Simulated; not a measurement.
**Geometry relaxation, with input and output: W12H3CCl (part 1 of 4)**

System: W12H3CCl (slab, 17 atoms in the cell).
Method: DFT PBE+D3(BJ), scalar-relativistic, plane waves, PAW, no spin polarisation.

The structure derives from an entry of the Crystallography Open Database. The input holds or restrains some coordinates. Forces given for the steps count only the free coordinates. It belongs to a series of runs on one base structure; here: 1 CH3Cl a cell, tilted, over a hollow W-W-W site. Figures and captions count atoms from 1; the log counts them from 0 in places.

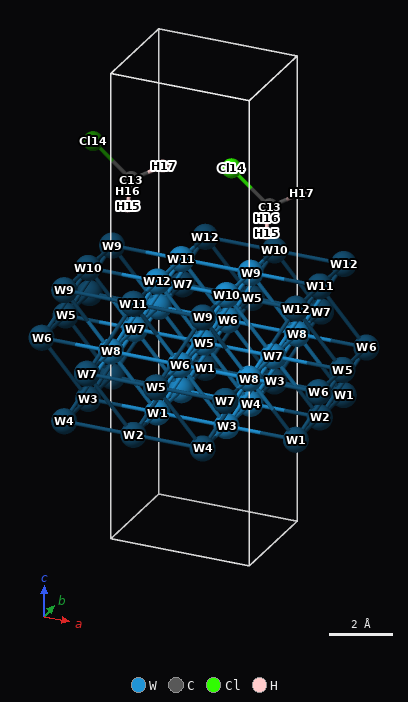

**Figure 1.** The input geometry (ball-and-stick view of the cell of the calculation, with the vacuum cut short, seen slightly off an axis; neighbours outside the cell are drawn fainter; atoms are numbered from 1 in the order of the input). An atom can appear more than once, as a periodic image.

### The input
```yaml
crystal:
  lattice:
    - [5.4721979616, 0.0, 0.0]
    - [-1.8240659872, 5.1592377156, 0.0]
    - [0.0, 0.0, 24.3861309258]
  atoms:
    - { symbol: W, position: [0.25, 0.25, 0.3280553207] }
    - { symbol: W, position: [0.25, 0.75, 0.3280553207] }
    - { symbol: W, position: [0.75, 0.25, 0.3280553207] }
    - { symbol: W, position: [0.75, 0.75, 0.3280553207] }
    - { symbol: W, position: [0.5, 0.5, 0.4176738706] }
    - { symbol: W, position: [0.5, 0.0, 0.4176738706] }
    - { symbol: W, position: [0.0, 0.5, 0.4176738706] }
    - { symbol: W, position: [0.0, 0.0, 0.4176738706] }
    - { symbol: W, position: [0.75, 0.75, 0.5072645887] }
    - { symbol: W, position: [0.75, 0.25, 0.5072645887] }
    - { symbol: W, position: [0.25, 0.75, 0.5072645887] }
    - { symbol: W, position: [0.25, 0.25, 0.5072645887] }
    - { symbol: C, position: [0.9899310362, 0.4557963323, 0.6241178939] }
    - { symbol: Cl, position: [0.7622849555, 0.3161556044, 0.676955304] }
    - { symbol: H, position: [1.0171573303, 0.2996113804, 0.5984065581] }
    - { symbol: H, position: [0.9166666667, 0.5833333333, 0.5982999402] }
    - { symbol: H, position: [1.1779947407, 0.5715635812, 0.642685825] }
basis:
  ecutwfc: 420
kpoints:
  mp_grid: { grid: [4, 4, 1] }
hamiltonian:
  xc: pbe
  dispersion: d3bj
scf:
  occupations: { method: gaussian, width: 0.1 }
output:
  forces: true
  eigenvalues: true
  write_density: true
  write_potential: true
  elf: true
  volumetric_format: npy
relax:
  adjacent_minimum: "off"
  f_tol: 0.04
  max_steps: 100
  constraints: [{ sites: [0, 1, 2, 3] }]
efield:
  axis: 3
  dipole_correction: true
  ramp_width: 0.04
```

Launch command:
```bash
dft run input.yaml --threads 4 --pin off --max-ram 10240MiB --backend cpu --events-out ev --progress --plain --runs-dir out
```

### Log
```
Engine: dft, aarch64-unknown-linux-gnu
Pseudopotentials: kind: paw
Pseudopotential: W, paw, valence charge 14, recommended cutoff 420 eV (normal), W.paw
Pseudopotential: C, paw, valence charge 4, recommended cutoff 420 eV (normal), C.paw
Pseudopotential: Cl, paw, valence charge 7, recommended cutoff 420 eV (normal), Cl.paw
Pseudopotential: H, paw, valence charge 1, recommended cutoff 420 eV (normal), H.paw
Functional definition: PBE
  parameter kappa = 0.804
  parameter beta = 0.06672455060314922
  exchange = pbe_x(kappa = kappa, mu = beta*pi^2/3)
  correlation = pbe_c(beta = beta)
Crystal: 17 atoms, lattice volume = 688.478 Å³
Basis set: ecut = 420 eV, 13485 PW (Γ), exchange–correlation on 80×80×360 points (8 copies of the dense FFT grid, shifted against one another)
Bands: 110, of which v1, the nominal top of the filled ones, is band 91 counted from 1 (90 counted from 0)
Symmetry: 1 space group operations
Space group: P1 (ITA 1), of the structure as read, at distance tolerance 8.8e-5 Å
k-points: 10 of 16 (time reversal used)
Non-local potential: W, projectors of the file, l = 0: 3, l = 1: 2, l = 2: 2, l = 3: 1
Non-local potential: C, projectors of the file, l = 0: 2, l = 1: 2, l = 2: 1
Non-local potential: Cl, projectors of the file, l = 0: 2, l = 1: 2, l = 2: 2
Non-local potential: H, projectors of the file, l = 0: 2, l = 1: 1
PAW form: soft (Blöchl's): semilocal exchange-correlation on the pseudo side does not see the compensation charge
PAW one-centre angular grid: W, 590 points (default); XC on 64 Gauss nodes
PAW one-centre angular grid: C, 110 points (default); XC on 64 Gauss nodes
PAW one-centre angular grid: Cl, 110 points (default); XC on 64 Gauss nodes
PAW one-centre angular grid: H, 110 points (default); XC on 64 Gauss nodes
Initial density: superposition of atomic densities (neutral atoms: chi_scale 0, normalization atom), corrected by the library's trained network
Initial wavefunctions: pseudopotential atomic-orbital guess
Functional: x = pbe(κ = 0.804, μ = 0.2195149727645171), c = pbe(β = 0.06672455060314922)
SCF iter   1: F=—  HF=-125990.942025 eV  |F-HF|=—  |Δ(HF+E_count)|=         —  Δρ=8.36e-3  dr2=3.45e0  ethr=1.77e-3  p=0.048 e·Å  D=1.26e-2 V/Å  ΔV_dip=-0.31 eV  dr2_dipole=5.00e-1  V_vac-E_F(+/−)=4.91/5.22 eV  ⟨swp⟩=9.4  Hψ=5567  notcnv=0
efield: sawtooth ramp at fractional position 0.9825 (placed from the atoms, in the widest stretch of the axis that holds none; the zero of the levels goes with the place), width 0.0400; the density the first Hamiltonian is built on has a dipole p = 0.048 e·Å; the dipole correction subtracts the counter field D = 1.26e-2 V/Å, which shifts the + side's vacuum level by -0.31 eV against the − side's; the planar-averaged density in the ramp window peaks in size at 2.2e-5 e/Å³
preconditioner: auto → LDOS  [metal: Δε(μ)=0.022 eV  Ē_g=5.344 eV  σ=0.100 eV  W_gap=0.13  n_scr=116 (ndim 8)  ℏωp=13.1 eV  f_vac=0.579  D(μ)=13.67/eV (n_scr^D=76)  β→1.0]
SCF iter   2: F=—  HF=-125990.814344 eV  |F-HF|=—  |Δ(HF+E_count)|=   1.28e-1  Δρ=5.92e-3  dr2=1.02e0  ethr=1.77e-3  p=-0.041 e·Å  D=-1.07e-2 V/Å  ΔV_dip=0.26 eV  dr2_dipole=2.40e-2  V_vac-E_F(+/−)=5.19/4.93 eV  ⟨swp⟩=3.0  Hψ=1483  notcnv=0  defer=102
SCF iter   3: F=—  HF=-125990.738736 eV  |F-HF|=—  |Δ(HF+E_count)|=   7.56e-2  Δρ=1.52e-3  dr2=1.31e-1  ethr=5.63e-4  p=-0.033 e·Å  D=-8.76e-3 V/Å  ΔV_dip=0.21 eV  dr2_dipole=2.41e-2  V_vac-E_F(+/−)=5.15/4.94 eV  ⟨swp⟩=2.0  Hψ=1440  notcnv=0  defer=104
SCF iter   4: F=—  HF=-125990.733737 eV  |F-HF|=—  |Δ(HF+E_count)|=   5.00e-3  Δρ=4.82e-4  dr2=1.74e-2  ethr=7.19e-5  p=-0.042 e·Å  D=-1.10e-2 V/Å  ΔV_dip=0.27 eV  dr2_dipole=5.51e-3  V_vac-E_F(+/−)=5.17/4.90 eV  ⟨swp⟩=1.4  Hψ=1335  notcnv=0  defer=89
SCF iter   5: F=—  HF=-125990.733320 eV  |F-HF|=—  |Δ(HF+E_count)|=   4.17e-4  Δρ=2.01e-4  dr2=2.06e-3  ethr=9.56e-6  p=-0.048 e·Å  D=-1.27e-2 V/Å  ΔV_dip=0.31 eV  dr2_dipole=4.33e-4  V_vac-E_F(+/−)=5.19/4.88 eV  ⟨swp⟩=2.0  Hψ=1285  notcnv=0  defer=89
SCF iter   6: F=—  HF=-125990.733324 eV  |F-HF|=—  |Δ(HF+E_count)|=   3.30e-6  Δρ=9.52e-5  dr2=2.02e-4  ethr=1.13e-6  p=-0.049 e·Å  D=-1.28e-2 V/Å  ΔV_dip=0.31 eV  dr2_dipole=1.44e-5  V_vac-E_F(+/−)=5.18/4.87 eV  ⟨swp⟩=2.0  Hψ=1280  notcnv=0  defer=89
SCF iter   7: F=-125990.733319 eV  HF=-125990.733325 eV  |F-HF|=6.54e-6  |Δ(HF+E_count)|=   1.37e-6  Δρ=3.87e-5  dr2=2.10e-5  ethr=2.20e-8  p=-0.048 e·Å  D=-1.27e-2 V/Å  ΔV_dip=0.31 eV  dr2_dipole=3.78e-7  V_vac-E_F(+/−)=5.18/4.87 eV  ⟨swp⟩=24.1  Hψ=12607  notcnv=0
SCF 1 converged in 7 iterations: F = -125990.733319 eV  dr2 = 2.10e-5
  greatest PAW one-centre occupation: 1.000 electrons in one spin orbital (limit 2), on the W atom at site 2 (counted from 0), in its partial waves of l = 0
relax step   1: F+E_penalty+E_count = -125990.73331858 eV  Δ(F+E_penalty+E_count) = +0.000e0 eV  max|allowed force component| = 6.868e-1 eV/Å  Δτ_max = 0.0000 Å  (7 SCF iters, dr2 threshold 4.00e-5 eV, accepted)
Initial density: handed on by an earlier stage of this run
Initial wavefunctions: those handed on with the density
iter 1 solved again at ethr=7.10e-4 eV; its pass at ethr=3.10e-3 eV (dr2=1.29e0 eV) is discarded
SCF iter   1: F=—  HF=-125991.013559 eV  |F-HF|=—  |Δ(HF+E_count)|=         —  Δρ=1.40e-2  dr2=1.30e0  ethr=7.10e-4  p=-0.048 e·Å  D=-1.27e-2 V/Å  ΔV_dip=0.31 eV  dr2_dipole=4.19e-2  V_vac-E_F(+/−)=5.20/4.89 eV  ⟨swp⟩=2.0  Hψ=4076  notcnv=0  defer=49
efield: sawtooth ramp at fractional position 0.9825 (handed on by an earlier solve), width 0.0400; the density the first Hamiltonian is built on has a dipole p = -0.048 e·Å; the dipole correction subtracts the counter field D = -1.27e-2 V/Å, which shifts the + side's vacuum level by +0.31 eV against the − side's; the planar-averaged density in the ramp window peaks in size at 4.0e-6 e/Å³
preconditioner: auto → LDOS  [metal: Δε(μ)=0.023 eV  Ē_g=5.381 eV  σ=0.100 eV  W_gap=0.13  n_scr=116 (ndim 8)  ℏωp=13.1 eV  f_vac=0.579  D(μ)=12.65/eV (n_scr^D=76)  β→1.0]
SCF iter   2: F=—  HF=-125990.918940 eV  |F-HF|=—  |Δ(HF+E_count)|=   9.46e-2  Δρ=5.47e-3  dr2=4.99e-1  ethr=7.10e-4  p=-0.099 e·Å  D=-2.60e-2 V/Å  ΔV_dip=0.63 eV  dr2_dipole=1.04e-3  V_vac-E_F(+/−)=5.50/4.87 eV  ⟨swp⟩=3.0  Hψ=1883  notcnv=0  defer=49
SCF iter   3: F=—  HF=-125990.837196 eV  |F-HF|=—  |Δ(HF+E_count)|=   8.17e-2  Δρ=1.60e-3  dr2=7.04e-2  ethr=2.74e-4  p=-0.083 e·Å  D=-2.18e-2 V/Å  ΔV_dip=0.53 eV  dr2_dipole=3.97e-3  V_vac-E_F(+/−)=5.40/4.87 eV  ⟨swp⟩=2.1  Hψ=1786  notcnv=0  defer=75
SCF iter   4: F=—  HF=-125990.830193 eV  |F-HF|=—  |Δ(HF+E_count)|=   7.00e-3  Δρ=4.95e-4  dr2=7.95e-3  ethr=3.87e-5  p=-0.083 e·Å  D=-2.19e-2 V/Å  ΔV_dip=0.53 eV  dr2_dipole=7.64e-4  V_vac-E_F(+/−)=5.40/4.87 eV  ⟨swp⟩=2.1  Hψ=1438  notcnv=0  defer=75
SCF iter   5: F=—  HF=-125990.829725 eV  |F-HF|=—  |Δ(HF+E_count)|=   4.67e-4  Δρ=2.19e-4  dr2=2.25e-3  ethr=4.37e-6  p=-0.089 e·Å  D=-2.33e-2 V/Å  ΔV_dip=0.57 eV  dr2_dipole=4.10e-4  V_vac-E_F(+/−)=5.44/4.87 eV  ⟨swp⟩=2.4  Hψ=1563  notcnv=0  defer=88
SCF iter   6: F=—  HF=-125990.829690 eV  |F-HF|=—  |Δ(HF+E_count)|=   3.46e-5  Δρ=1.36e-4  dr2=4.66e-4  ethr=1.23e-6  p=-0.090 e·Å  D=-2.36e-2 V/Å  ΔV_dip=0.57 eV  dr2_dipole=4.73e-5  V_vac-E_F(+/−)=5.44/4.87 eV  ⟨swp⟩=2.0  Hψ=1372  notcnv=0  defer=88
SCF iter   7: F=—  HF=-125990.829649 eV  |F-HF|=—  |Δ(HF+E_count)|=   4.15e-5  Δρ=4.05e-5  dr2=3.98e-5  ethr=2.56e-7  p=-0.091 e·Å  D=-2.39e-2 V/Å  ΔV_dip=0.58 eV  dr2_dipole=6.65e-6  V_vac-E_F(+/−)=5.45/4.87 eV  ⟨swp⟩=2.8  Hψ=1634  notcnv=0  defer=88
SCF iter   8: F=-125990.829647 eV  HF=-125990.829649 eV  |F-HF|=2.04e-6  |Δ(HF+E_count)|=   4.13e-7  Δρ=1.68e-5  dr2=4.38e-6  ethr=1.62e-8  p=-0.091 e·Å  D=-2.39e-2 V/Å  ΔV_dip=0.58 eV  dr2_dipole=9.79e-7  V_vac-E_F(+/−)=5.45/4.87 eV  ⟨swp⟩=23.7  Hψ=12982  notcnv=0
SCF 2 converged in 8 iterations: F = -125990.829647 eV  dr2 = 4.38e-6
  Residual-converged pass: ⟨swp⟩=1.0  Hψ=1140  notcnv=0  max |occ|·‖R‖ = 7.1e-9 eV (tolerance 1.0e-8 eV)  dr2=4.38e-6  dr2_onsite=2.98e-8  max |Δocc| = 3.0e-11
  greatest PAW one-centre occupation: 1.000 electrons in one spin orbital (limit 2), on the W atom at site 1 (counted from 0), in its partial waves of l = 0
relax step   2: F+E_penalty+E_count = -125990.82964734 eV  Δ(F+E_penalty+E_count) = -9.633e-2 eV  max|allowed force component| = 7.861e-1 eV/Å  Δτ_max = 0.1941 Å  (8 SCF iters, dr2 threshold 2.95e-5 eV, accepted)
[... from here on the SCF iterations and repeated set-up lines of each step are left out, up to the last step ...]
SCF 3 converged in 7 iterations: F = -125990.948849 eV  dr2 = 3.38e-5
relax step   3: F+E_penalty+E_count = -125990.94884943 eV  Δ(F+E_penalty+E_count) = -1.192e-1 eV  max|allowed force component| = 1.828e-1 eV/Å  Δτ_max = 0.1987 Å  (7 SCF iters, dr2 threshold 3.86e-5 eV, accepted)
SCF 4 converged in 8 iterations: F = -125990.985371 eV  dr2 = 7.00e-7
relax step   4: F+E_penalty+E_count = -125990.98537123 eV  Δ(F+E_penalty+E_count) = -3.652e-2 eV  max|allowed force component| = 1.575e-1 eV/Å  Δτ_max = 0.1952 Å  (8 SCF iters, dr2 threshold 2.09e-6 eV, accepted)
SCF 5 converged in 8 iterations: F = -125991.005464 eV  dr2 = 7.41e-8
relax step   5: F+E_penalty+E_count = -125991.00546413 eV  Δ(F+E_penalty+E_count) = -2.009e-2 eV  max|allowed force component| = 4.590e-2 eV/Å  Δτ_max = 0.2000 Å  (8 SCF iters, accepted)
SCF 6 converged in 8 iterations: F = -125991.017567 eV  dr2 = 6.61e-8
relax step   6: F+E_penalty+E_count = -125991.01756747 eV  Δ(F+E_penalty+E_count) = -1.210e-2 eV  max|allowed force component| = 1.661e-1 eV/Å  Δτ_max = 0.1955 Å  (8 SCF iters, accepted)
SCF 7 converged in 7 iterations: F = -125991.029307 eV  dr2 = 9.87e-7
relax step   7: F+E_penalty+E_count = -125991.02930664 eV  Δ(F+E_penalty+E_count) = -1.174e-2 eV  max|allowed force component| = 2.174e-1 eV/Å  Δτ_max = 0.1950 Å  (7 SCF iters, dr2 threshold 2.34e-6 eV, accepted)
SCF 8 converged in 5 iterations: F = -125991.044164 eV  dr2 = 2.24e-5
relax step   8: F+E_penalty+E_count = -125991.04416376 eV  Δ(F+E_penalty+E_count) = -1.486e-2 eV  max|allowed force component| = 2.277e-1 eV/Å  Δτ_max = 0.1960 Å  (5 SCF iters, dr2 threshold 4.73e-5 eV, accepted)
SCF 9 converged in 6 iterations: F = -125991.061420 eV  dr2 = 7.81e-7
relax step   9: F+E_penalty+E_count = -125991.06142010 eV  Δ(F+E_penalty+E_count) = -1.726e-2 eV  max|allowed force component| = 2.181e-1 eV/Å  Δτ_max = 0.1947 Å  (6 SCF iters, dr2 threshold 5.18e-5 eV, accepted)
SCF 10 converged in 5 iterations: F = -125991.075431 eV  dr2 = 3.30e-6
relax step  10: F+E_penalty+E_count = -125991.07543149 eV  Δ(F+E_penalty+E_count) = -1.401e-2 eV  max|allowed force component| = 8.151e-2 eV/Å  Δτ_max = 0.1141 Å  (5 SCF iters, dr2 threshold 4.36e-5 eV, accepted)
SCF 11 converged in 9 iterations: F = -125991.091420 eV  dr2 = 1.65e-8
relax step  11: F+E_penalty+E_count = -125991.09141978 eV  Δ(F+E_penalty+E_count) = -1.599e-2 eV  max|allowed force component| = 2.058e-1 eV/Å  Δτ_max = 0.1963 Å  (9 SCF iters, accepted)
SCF 12 converged in 6 iterations: F = -125991.109560 eV  dr2 = 7.64e-7
relax step  12: F+E_penalty+E_count = -125991.10955972 eV  Δ(F+E_penalty+E_count) = -1.814e-2 eV  max|allowed force component| = 2.693e-1 eV/Å  Δτ_max = 0.1982 Å  (6 SCF iters, dr2 threshold 5.92e-6 eV, accepted)
SCF 13 converged in 5 iterations: F = -125991.131987 eV  dr2 = 2.18e-5
relax step  13: F+E_penalty+E_count = -125991.13198709 eV  Δ(F+E_penalty+E_count) = -2.243e-2 eV  max|allowed force component| = 3.038e-1 eV/Å  Δτ_max = 0.1946 Å  (5 SCF iters, dr2 threshold 7.25e-5 eV, accepted)
SCF 14 converged in 5 iterations: F = -125991.168120 eV  dr2 = 3.56e-5
relax step  14: F+E_penalty+E_count = -125991.16811973 eV  Δ(F+E_penalty+E_count) = -3.613e-2 eV  max|allowed force component| = 2.812e-1 eV/Å  Δτ_max = 0.1953 Å  (5 SCF iters, dr2 threshold 9.23e-5 eV, accepted)
SCF 15 converged in 5 iterations: F = -125991.221309 eV  dr2 = 6.21e-5
relax step  15: F+E_penalty+E_count = -125991.22130902 eV  Δ(F+E_penalty+E_count) = -5.319e-2 eV  max|allowed force component| = 2.882e-1 eV/Å  Δτ_max = 0.1949 Å  (5 SCF iters, dr2 threshold 6.78e-5 eV, accepted)
SCF 16 converged in 6 iterations: F = -125991.298294 eV  dr2 = 2.49e-5
relax step  16: F+E_penalty+E_count = -125991.29829438 eV  Δ(F+E_penalty+E_count) = -7.699e-2 eV  max|allowed force component| = 3.198e-1 eV/Å  Δτ_max = 0.1977 Å  (6 SCF iters, dr2 threshold 7.11e-5 eV, accepted)
SCF 17 converged in 5 iterations: F = -125991.385881 eV  dr2 = 4.25e-5
relax step  17: F+E_penalty+E_count = -125991.38588095 eV  Δ(F+E_penalty+E_count) = -8.759e-2 eV  max|allowed force component| = 3.357e-1 eV/Å  Δτ_max = 0.1949 Å  (5 SCF iters, dr2 threshold 1.00e-4 eV, accepted)
SCF 18 converged in 5 iterations: F = -125991.449004 eV  dr2 = 8.11e-5
relax step  18: F+E_penalty+E_count = -125991.44900423 eV  Δ(F+E_penalty+E_count) = -6.312e-2 eV  max|allowed force component| = 2.197e-1 eV/Å  Δτ_max = 0.1950 Å  (5 SCF iters, dr2 threshold 1.00e-4 eV, accepted)
SCF 19 converged in 7 iterations: F = -125991.454915 eV  dr2 = 8.56e-6
relax step  19: F+E_penalty+E_count = -125991.45491463 eV  Δ(F+E_penalty+E_count) = -5.910e-3 eV  max|allowed force component| = 2.936e-1 eV/Å  Δτ_max = 0.2000 Å  (7 SCF iters, dr2 threshold 2.07e-5 eV, accepted)
SCF 20 converged in 6 iterations: F = -125991.474914 eV  dr2 = 1.04e-5
relax step  20: F+E_penalty+E_count = -125991.47491448 eV  Δ(F+E_penalty+E_count) = -2.000e-2 eV  max|allowed force component| = 7.196e-2 eV/Å  Δτ_max = 0.0711 Å  (6 SCF iters, dr2 threshold 3.69e-5 eV, accepted)
SCF 21 converged in 8 iterations: F = -125991.478098 eV  dr2 = 3.58e-8
relax step  21: F+E_penalty+E_count = -125991.47809769 eV  Δ(F+E_penalty+E_count) = -3.183e-3 eV  max|allowed force component| = 2.392e-2 eV/Å  Δτ_max = 0.0908 Å  (8 SCF iters, accepted)
```

The PBE+D3(BJ) relaxation behind this (17 atoms in its input) took 10 min (wall time) on 4 threads of Arm Neoverse V1, with a peak memory of 2 GiB. The host was shared, so the time is rough. The program was a development build.
